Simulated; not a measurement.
## A series of single points on HgBr

System: HgBr (I4/mmm, 4 atoms in the cell).
Method: DFT r2SCAN, scalar-relativistic, plane waves, PAW, no spin polarisation.

The 5 runs differ only in the geometry, by a strain of the cell at fixed fractional positions. Against run 3, the strain is εxx = η and εyy = η. The structure derives from an entry of the Crystallography Open Database.

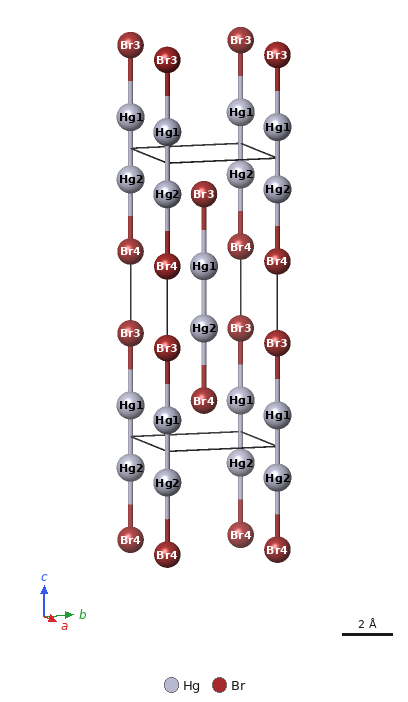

Figure 1. The structure of run 3 (ball-and-stick view of the cell 2 times as large as that of the calculation, set on its symmetry axes, seen slightly off an axis; atoms are numbered from 1 in the order of the input). An atom can appear more than once, as a periodic image.

## Input of run 3
```yaml
crystal:
  lattice:
    - [-2.33, 2.33, 5.838]
    - [2.33, -2.33, 5.838]
    - [2.33, 2.33, -5.838]
  atoms:
    - { symbol: Hg, position: [0.108, 0.108, 0.0] }
    - { symbol: Hg, position: [0.892, 0.892, 0.0] }
    - { symbol: Br, position: [0.358, 0.358, 0.0] }
    - { symbol: Br, position: [0.642, 0.642, 0.0] }
basis:
  ecutwfc: 500
kpoints:
  mp_grid: { grid: [8, 8, 8] }
hamiltonian:
  xc: r2scan
scf:
  occupations: { method: gaussian, width: 0.05 }
output:
  forces: true
  stress: true
  eigenvalues: true
```

Command:
```bash
dft run input.yaml --threads 1 --pin off --max-ram 2560MiB --backend cpu --events-out ev --progress --plain --runs-dir out
```

Run 2 differs from it as follows:
```diff
-    - [-2.33, 2.33, 5.838]
-    - [2.33, -2.33, 5.838]
-    - [2.33, 2.33, -5.838]
+    - [-2.27175, 2.27175, 5.838]
+    - [2.27175, -2.27175, 5.838]
+    - [2.27175, 2.27175, -5.838]
```

## Results, with one run withheld

```tsv
run	strain parameter η (%)	free energy per atom, from the lowest run given (meV)	pressure (GPa)	gap on the mesh (eV)
1	−5.0000	0.00	0.67	0.80
2	−2.5000	?	?	?
3	0.0000	4.40	−1.88	1.24
4	2.5000	20.94	−2.59	1.42
5	5.0000	42.94	−3.06	1.58
```

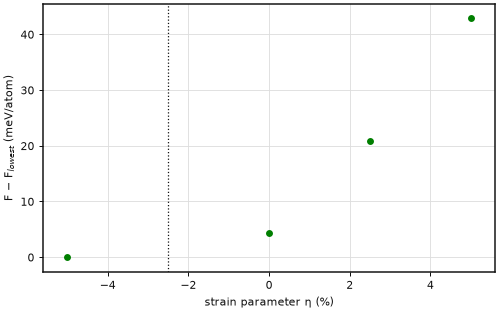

Figure 2. Free energy per atom of the runs given; the dotted line marks run 2.

Estimate the energy of run 2 from the others.

A quadratic polynomial in the coordinate, fitted to the 4 runs given, misses them by at most 0.89 meV per atom. With x = η − 0.6250, it reads F = 8.0406 + 5.1643 x + 0.66044 x² (meV per atom). At run 2 it gives −1.65 meV per atom, and the run itself gives −3.84. The fit has its minimum at η = −3.2847 %. The fit misses that run by 2.19 meV per atom. The gap on the mesh goes, without turning, from 0.80 eV in run 1 to 1.58 eV in run 5; run 2 has 1.03 eV. These are gaps of this functional on this mesh, which can miss the band edges; they aren't the measured gap.

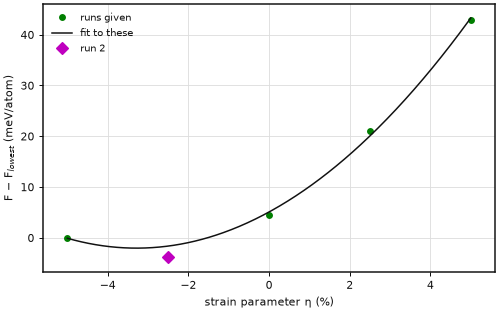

Figure 3. The fit and the withheld run.

## Output, shortened to warnings, some set-up lines, iterations and results (run 2)
```
Basis set: ecut = 500 eV, 3057 PW (Γ), FFT grids on a1+a3, a2+a3, a3, exchange–correlation on 144×144×200 points (64 copies of the dense FFT grid, shifted against one another)
Symmetry: 16 space group operations
k-points: 59 of 512
Initial density: superposition of atomic densities (neutral atoms: chi_scale 0, normalization atom), corrected by the library's trained network
[...]
SCF iter   1: F=—  HF=-33243.011817 eV  |F-HF|=—  |Δ(HF+E_count)|=         —  Δρ=6.82e-3  dr2=4.81e-2  dr2_τ=3.62e-2  ethr=1.77e-3  ⟨swp⟩=7.2  Hψ=9087  notcnv=0  defer=5
SCF iter   2: F=—  HF=-33243.011160 eV  |F-HF|=—  |Δ(HF+E_count)|=   6.57e-4  Δρ=3.26e-3  dr2=8.52e-3  dr2_τ=1.51e-3  ethr=8.92e-5  ⟨swp⟩=2.0  Hψ=3754  notcnv=0  defer=84
SCF iter   3: F=—  HF=-33243.012175 eV  |F-HF|=—  |Δ(HF+E_count)|=   1.01e-3  Δρ=8.30e-4  dr2=7.41e-4  dr2_τ=3.71e-5  ethr=1.58e-5  ⟨swp⟩=2.6  Hψ=2969  notcnv=0  defer=25
SCF iter   4: F=—  HF=-33243.012370 eV  |F-HF|=—  |Δ(HF+E_count)|=   1.96e-4  Δρ=1.58e-4  dr2=1.82e-5  dr2_τ=7.25e-6  ethr=1.37e-6  ⟨swp⟩=2.0  Hψ=2778  notcnv=0  defer=25
SCF iter   5: F=—  HF=-33243.012382 eV  |F-HF|=—  |Δ(HF+E_count)|=   1.13e-5  Δρ=4.59e-5  dr2=1.78e-6  dr2_τ=1.69e-7  ethr=3.37e-8  ⟨swp⟩=2.0  Hψ=2978  notcnv=0  defer=25
SCF iter   6: F=-33243.012384 eV  HF=-33243.012384 eV  |F-HF|=2.23e-8  |Δ(HF+E_count)|=   2.36e-6  Δρ=6.73e-6  dr2=5.59e-8  dr2_τ=6.34e-9  ethr=1.85e-10  ⟨swp⟩=6.8  Hψ=10034  …
SCF 1 converged in 6 iterations: F = -33243.012384 eV  dr2 = 5.59e-8
SCF converged after 6 iterations
Free energy (F): -33243.012384 eV
Harris-Foulkes:  -33243.012384 eV  (|F-HF|=2.23e-8)
Internal energy: -33243.012384 eV  (E = F + TS)
E sigma→0 (E₀):  -33243.012384 eV
Fermi energy:    6.498645 eV
--- Per-component energies (eV) ---
  E_band       = -1114.608673
  E_kinetic    = 1472.744947
  E_local      = -7529.273284  (includes V_loc(G=0)·N_el)
  E_nonlocal   = 290.589257
  E_hartree    = 3174.609504
  E_xc         = -914.506628
  E_vxc        = -803.636461  (∫ρ·V_xc dr)
  E_paw        = -24485.397879  (= ΣΔE_a)
  E_vpaw       = -945.470669  (= ΣTr[D̂ρ^β])
  E_aug_tail   = 0.000772  (compensation charges beyond the density's cutoff)
  E_vtau       = 51.223788  (kinetic-family band-sum trace: ∫τ·v_τ [+ j·A + Jᵃ·Aᵃ] dr)
  E_ewald      = -5251.164830
  E_core_change = -0.614243  (= ΣΔE_core)
  E_smearing   = -0.000000  (= −TS)
  E_closure    = -0.000000  (closes the sum)
  Σ components = -33243.012384   (vs F -33243.012384, Δ=0.00e0)
--- Forces (eV/Å), atoms counted from 1 ---
  atom   1  Hg     0.00000000    -0.00000000     1.55620458
  atom   2  Hg     0.00000000    -0.00000000    -1.55620458
  atom   3  Br     0.00000000    -0.00000000    -1.08976204
  atom   4  Br    -0.00000000     0.00000000     1.08976204
  max |Σ_I F_I| component: 2.22e-16 eV/Å
--- Stress (GPa, compression-positive) ---
       -0.302610       0.000000       0.000000
        0.000000      -0.302610      -0.000000
       -0.000000      -0.000000      -1.876250
  P = ⅓ Tr σ = -0.8272 GPa (-8.272 kbar)
```

Notes: Spin–orbit coupling is left out, which matters for Hg.

Timing: 5 timed runs behind this (r2SCAN single point; inputs of 4 atoms) needed 32 to 39 s of wall time each (median 34 s), on one thread of Arm Neoverse V1. The hosts were shared, so the times are rough. The program was a development build.
